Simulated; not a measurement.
# BeBH (singlet): one geometry, many settings at distance B1–H3 = 2.186 Å

What do other methods and options give for BeBH (singlet) at this geometry, and how long do they take?

Method: the settings change from run to run; program: unnamed code, Gaussian basis.

19 further runs of the same task are left out: 14 that didn't finish, 5 set aside as unsound or not needed. Runs told in other sessions of the task aren't counted.

### Step 1. The geometry

The geometry derives from a PBE0/def2-TZVP stationary point (not a proven minimum). One bond is set to the value named and the two fragments are kept rigid.

3 atoms, charge 0, spin multiplicity 1.

Atoms are counted from 1 here; the program's logs count them from 0.

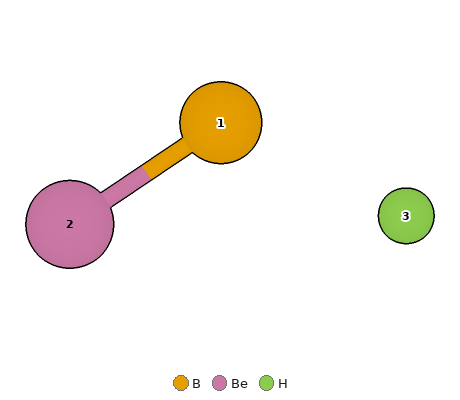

The structure; boron amber, beryllium pink, hydrogen green; atoms are numbered from 1 in the order of the file.

### Step 2. CASCI(6,4)/6-31G

File in.yaml:

```yaml
crystal:
  periodic: [false, false, false]
  atoms:
    - {symbol: B, position_ang: [0.000000, -0.205373, 0.755236]}
    - {symbol: Be, position_ang: [0.000000, 0.076216, -1.140377]}
    - {symbol: H, position_ang: [0.000000, 1.521328, 2.095796]}
basis:
  gaussian: {orbitals: 6-31G}
correlation: {active_space: {window: {electrons: 6, orbitals: 4}, fixed_orbitals: true}}
```

Run with:

```sh
$ dft run in.yaml --threads 1 --pin off --events-out ev --progress --plain --max-ram 2393MiB
```

Log:

```text
Functional definition: HF
  name "HF"
  cite "Fock, Z. Phys. 61, 126 (1930) doi:10.1007/BF01340294"
  parent pbe
  exchange = exact_x
  correlation = 0
283 factors; integrals over basis functions are off by at most 2.2e-4 eV
mean field evaluation 1: about -1074.9059 eV, gradient 1.3e1 eV
mean field evaluation 2: about -1074.9066 eV, gradient 1.3e1 eV
mean field evaluation 4: about -1076.5523 eV, gradient 1.7e0 eV
mean field evaluation 8: about -1076.6104 eV, gradient 3.3e-3 eV
mean field evaluation 16: about -1071.1404 eV, gradient 1.6e1 eV
mean field -1076.61040557 eV, -39.5647026520 hartree, gradient 2.2e-6 eV, S^2 0.000000; 1 other end points of the search recorded, 0 dependent functions left out
reference -1076.61040557 eV, -39.5647026520 hartree; 5, 5 occupied and 15, 15 virtual orbitals, 283 factors
state -1077.67113668 eV, -39.6036838013 hartree
Total energy: -1077.67113668 eV, -39.6036838013 hartree
```

Run time: 0.15 s. Hardware: 1 thread of AMD EPYC 7B13, shared host.

From the report: 16 determinants; active occupations 2.00, 2.00, 1.62, 0.38.

### Step 3. FCI states/STO-3G

Edit in.yaml of step 2 so:

```diff
@@ -7,3 +7,3 @@
 basis:
-  gaussian: {orbitals: 6-31G}
-correlation: {active_space: {window: {electrons: 6, orbitals: 4}, fixed_orbitals: true}}
+  gaussian: {orbitals: STO-3G}
+correlation: {active_space: {window: {electrons: 10, orbitals: 11}, states: [{multiplicity: 1, weights: [1, 1, 1, 1, 1]}, {multiplicity: 3, weights: [1, 1, 1]}], fixed_orbitals: true}}
```

Launched as before.

Log (excerpt; [...] marks lines left out):

```text
Functional definition: HF
  name "HF"
  cite "Fock, Z. Phys. 61, 126 (1930) doi:10.1007/BF01340294"
  parent pbe
[...]
166 factors; integrals over basis functions are off by at most 2.2e-7 eV
[...]
mean field -1059.20751477 eV, -38.9251582110 hartree, gradient 1.8e-6 eV, S^2 0.000000; 6 other end points of the search recorded, 0 dependent functions left out
reference -1059.20751477 eV, -38.9251582110 hartree; 5, 5 occupied and 6, 6 virtual orbitals, 166 factors
state -1064.81570743 eV, -39.1312554900 hartree
state -1064.00142279 eV, -39.1013310816 hartree
state -1063.27664414 eV, -39.0746959574 hartree
state -1062.37177554 eV, -39.0414426496 hartree
state -1062.17882690 eV, -39.0343519177 hartree
state -1064.47189481 eV, -39.1186206093 hartree
state -1064.28363130 eV, -39.1117020528 hartree
state -1063.57223397 eV, -39.0855586831 hartree
Total energy: -1063.62151711 eV, -39.0873698052 hartree
```

Wall time 4.2 s (1 thread of AMD EPYC 7B13, shared host).

### Step 4. NEVPT2(2,7)/def2-mTZVP

File in.yaml:

```yaml
crystal:
  periodic: [false, false, false]
  atoms:
    - {symbol: B, position_ang: [0.000000, -0.205373, 0.755236]}
    - {symbol: Be, position_ang: [0.000000, 0.076216, -1.140377]}
    - {symbol: H, position_ang: [0.000000, 1.521328, 2.095796]}
basis:
  gaussian: {orbitals: def2-mTZVP}
correlation: {method: sc_nevpt2, electrons: outside_noble_gas, active_space: {window: {electrons: 2, orbitals: 7}}}
accuracy: high
scf: {lower_state_search: light}
```

The command is unchanged.

Log:

```text
Functional definition: HF
  name "HF"
  cite "Fock, Z. Phys. 61, 126 (1930) doi:10.1007/BF01340294"
  parent pbe
  exchange = exact_x
  correlation = 0
689 factors; integrals over basis functions are off by at most 4.7e-9 eV
mean field evaluation 1: about -1075.6944 eV, gradient 1.2e1 eV
mean field evaluation 2: about -1075.6940 eV, gradient 1.2e1 eV
mean field evaluation 4: about -1077.0203 eV, gradient 1.8e0 eV
mean field evaluation 8: about -1077.0820 eV, gradient 4.6e-3 eV
mean field evaluation 16: about -1053.4918 eV, gradient 2.1e1 eV
mean field evaluation 32: about -1071.0783 eV, gradient 7.2e0 eV
mean field evaluation 64: about -1074.7196 eV, gradient 2.0e-5 eV
mean field -1077.08200901 eV, -39.5820337587 hartree, gradient 2.7e-8 eV, S^2 0.000000; 2 other end points of the search recorded, 0 dependent functions left out; unrestricted orbitals would lower it
reference -1077.08200901 eV, -39.5820337587 hartree; 5, 5 occupied and 28, 28 virtual orbitals, 689 factors
state -1078.79114892 eV, -39.6448434919 hartree
state -1078.79114892 eV, -39.6448434919 hartree; corrected -1080.64885048 eV, -39.7131127650 hartree
Total energy: -1080.64885048 eV, -39.7131127650 hartree
```

Wall time 1.7 s (1 thread of AMD EPYC 7B13, shared host).

From the report: 29 determinants; active occupations 1.56, 0.42, 0.01, 0.01, 0.00, 0.00, 0.00.

### Step 5. CASSCF(4,3)/cc-pVDZ

File in.yaml:

```yaml
crystal:
  periodic: [false, false, false]
  atoms:
    - {symbol: B, position_ang: [0.000000, -0.205373, 0.755236]}
    - {symbol: Be, position_ang: [0.000000, 0.076216, -1.140377]}
    - {symbol: H, position_ang: [0.000000, 1.521328, 2.095796]}
basis:
  gaussian: {orbitals: cc-pVDZ, fitting: {mean_field: def2-universal-jkfit}}
correlation: {active_space: {window: {electrons: 4, orbitals: 3}, states: [{multiplicity: 1, weights: [1, 1, 0.5, 1]}]}}
scf: {lower_state_search: off}
```

Launched as before.

Log (excerpt; [...] marks lines left out):

```text
Functional definition: HF
  name "HF"
  cite "Fock, Z. Phys. 61, 126 (1930) doi:10.1007/BF01340294"
  parent pbe
[...]
144 factors; integrals over basis functions are off by at most 5.7e-1 eV
[...]
mean field -1077.10767351 eV, -39.5829769115 hartree, gradient 1.9e-6 eV, S^2 0.000000; 0 other end points of the search recorded, 0 dependent functions left out
reference -1077.10767351 eV, -39.5829769115 hartree; 5, 5 occupied and 28, 28 virtual orbitals, 144 factors
state -1077.72614515 eV, -39.6057053251 hartree
state -1076.01818877 eV, -39.5429390860 hartree
state -1073.47873935 eV, -39.4496160411 hartree
state -1073.16716616 eV, -39.4381659376 hartree
an earlier search ended where averaged states of different weights were degenerate, so these states were given the mean of their weights and the orbitals were optimised with it; in the result, neighbours among these states lie up to 3.1e-1 eV apart
Total energy: -1075.35107516 eV, -39.5184231129 hartree
Checks for a lower state left out: stability, starts, cluster_reference, orbital_swaps, neighbouring_geometries, increment
```

Run time: 0.51 s. Hardware: 1 thread of AMD EPYC 7B13, shared host.

From the report: 9 determinants; active occupations (of the averaged states) 1.71, 1.31, 0.97.

### Step 6. CISD/def2-mTZVP

File in.yaml:

```yaml
crystal:
  periodic: [false, false, false]
  atoms:
    - {symbol: B, position_ang: [0.000000, -0.205373, 0.755236]}
    - {symbol: Be, position_ang: [0.000000, 0.076216, -1.140377]}
    - {symbol: H, position_ang: [0.000000, 1.521328, 2.095796]}
basis:
  gaussian: {orbitals: def2-mTZVP, fitting: {mean_field: def2-universal-jkfit}}
correlation: {active_space: {ras: {orbitals: [3, 0, 28], electrons: 6, max_holes: 2, max_particles: 2}, fixed_orbitals: true}}
scf: {lower_state_search: off}
output: {forces: true}
```

Launched as before.

Log (excerpt; [...] marks lines left out):

```text
Functional definition: HF
  name "HF"
  cite "Fock, Z. Phys. 61, 126 (1930) doi:10.1007/BF01340294"
  parent pbe
[...]
144 factors; integrals over basis functions are off by at most 1.1e0 eV
[...]
mean field -1077.08235060 eV, -39.5820463120 hartree, gradient 1.8e-6 eV, S^2 0.000000; 0 other end points of the search recorded, 0 dependent functions left out
reference -1077.08235060 eV, -39.5820463120 hartree; 5, 5 occupied and 28, 28 virtual orbitals, 144 factors
state -1081.09517771 eV, -39.7295149882 hartree
[...]
Total energy: -1081.09517771 eV, -39.7295149882 hartree
Atom 0 at     0.000000    -0.205373     0.755236 Å, force    -0.000000     1.425762     2.636589 eV/Å
Atom 1 at     0.000000     0.076216    -1.140377 Å, force     0.000000     0.408061    -0.913925 eV/Å
Atom 2 at     0.000000     1.521328     2.095796 Å, force     0.000000    -1.833823    -1.722664 eV/Å
Dipole moment:     0.000000    -0.315128    -0.414647 e Å
Checks for a lower state left out: starts, cluster_reference, orbital_swaps, neighbouring_geometries, increment
```

Wall time 0.45 s (1 thread of AMD EPYC 7B13, shared host).

From the report: 5,923 determinants.

### Step 7. MRCISD+Q(2,3)/def2-SVP

File in.yaml:

```yaml
crystal:
  periodic: [false, false, false]
  atoms:
    - {symbol: B, position_ang: [0.000000, -0.205373, 0.755236]}
    - {symbol: Be, position_ang: [0.000000, 0.076216, -1.140377]}
    - {symbol: H, position_ang: [0.000000, 1.521328, 2.095796]}
basis:
  gaussian: {orbitals: def2-SVP}
correlation: {method: fic_mrcisd_q, electrons: outside_noble_gas, active_space: {window: {electrons: 2, orbitals: 3}, states: [{multiplicity: 1, weights: [0.5, 1, 1, 1]}, {multiplicity: 3, weights: [1]}], root: 2}}
```

The command is unchanged.

Log (excerpt; [...] marks lines left out):

```text
Functional definition: HF
  name "HF"
  cite "Fock, Z. Phys. 61, 126 (1930) doi:10.1007/BF01340294"
  parent pbe
[...]
546 factors; integrals over basis functions are off by at most 2.0e-7 eV
[...]
mean field -1075.82624417 eV, -39.5358852521 hartree, gradient 1.0e-5 eV, S^2 0.000000; 1 other end points of the search recorded, 0 dependent functions left out; unrestricted orbitals would lower it
reference -1075.82624417 eV, -39.5358852521 hartree; 5, 5 occupied and 23, 23 virtual orbitals, 546 factors
state -1076.94103156 eV, -39.5768529328 hartree
state -1075.23414843 eV, -39.5141261350 hartree
state -1073.98069398 eV, -39.4680625335 hartree
state -1073.78912516 eV, -39.4610225091 hartree
contracted CI cycle   1: correlation 0.00000000 eV, 0.0000000000 hartree, residual 1.05e1 eV
contracted CI cycle   2: correlation -3.05800977 eV, -0.1123797861 hartree, residual 2.78e0 eV
[...]
contracted CI cycle   4: correlation -3.16031234 eV, -0.1161393363 hartree, residual 3.58e-1 eV
contracted CI cycle   5: correlation -3.16509201 eV, -0.1163149860 hartree, residual 1.42e-1 eV
contracted CI cycle   6: correlation -3.16604994 eV, -0.1163501891 hartree, residual 6.37e-2 eV
contracted CI cycle   7: correlation -3.16624213 eV, -0.1163572520 hartree, residual 3.16e-2 eV
contracted CI cycle   8: correlation -3.16628958 eV, -0.1163589959 hartree, residual 1.59e-2 eV
contracted CI cycle   9: correlation -3.16629963 eV, -0.1163593652 hartree, residual 6.88e-3 eV
contracted CI cycle  10: correlation -3.16630148 eV, -0.1163594334 hartree, residual 3.06e-3 eV
contracted CI cycle  11: correlation -3.16630184 eV, -0.1163594464 hartree, residual 1.16e-3 eV
contracted CI cycle  12: correlation -3.16630189 eV, -0.1163594483 hartree, residual 4.78e-4 eV
state -1076.93535970 eV, -39.5766444961 hartree; corrected -1080.59514599 eV, -39.7111391615 hartree
Total energy: -1079.37547841 eV, -39.6663172046 hartree
```

Run time: 1.1 s. Hardware: 1 thread of AMD EPYC 7B13, shared host.

From the report: 9 determinants; active occupations (of the averaged states) 0.85, 0.60, 0.55.

### Step 8. All runs side by side

```tsv
level	correlated	functions	energy (eV)	time
CASCI(6,4)/6-31G		20	-1077.6711	0.15 s
FCI states/STO-3G (several states)	all	11	-1063.6215	4.2 s
NEVPT2(2,7)/def2-mTZVP	outside noble gas	33	-1080.6489	1.7 s
CASSCF(4,3)/cc-pVDZ (mean of several states)		33	-1075.3511	0.51 s
CISD/def2-mTZVP	outside noble gas	33	-1081.0952	0.45 s
MRCISD+Q(2,3)/def2-SVP (excited root 2 of an average)	outside noble gas	28	-1079.3755	1.1 s
```

### Step 9. Outcome

```
quantity                                      value
    runs                                          6
quickest                   CASCI(6,4)/6-31G, 0.15 s
 slowest  FCI states/STO-3G (several states), 4.2 s
```

What this shows: Total energies in different bases, with other cores or another treatment of relativity can't be set against each other. FCI states/STO-3G (several states) took 28 times as long as CASCI(6,4)/6-31G; the jobs differ in more than the method.
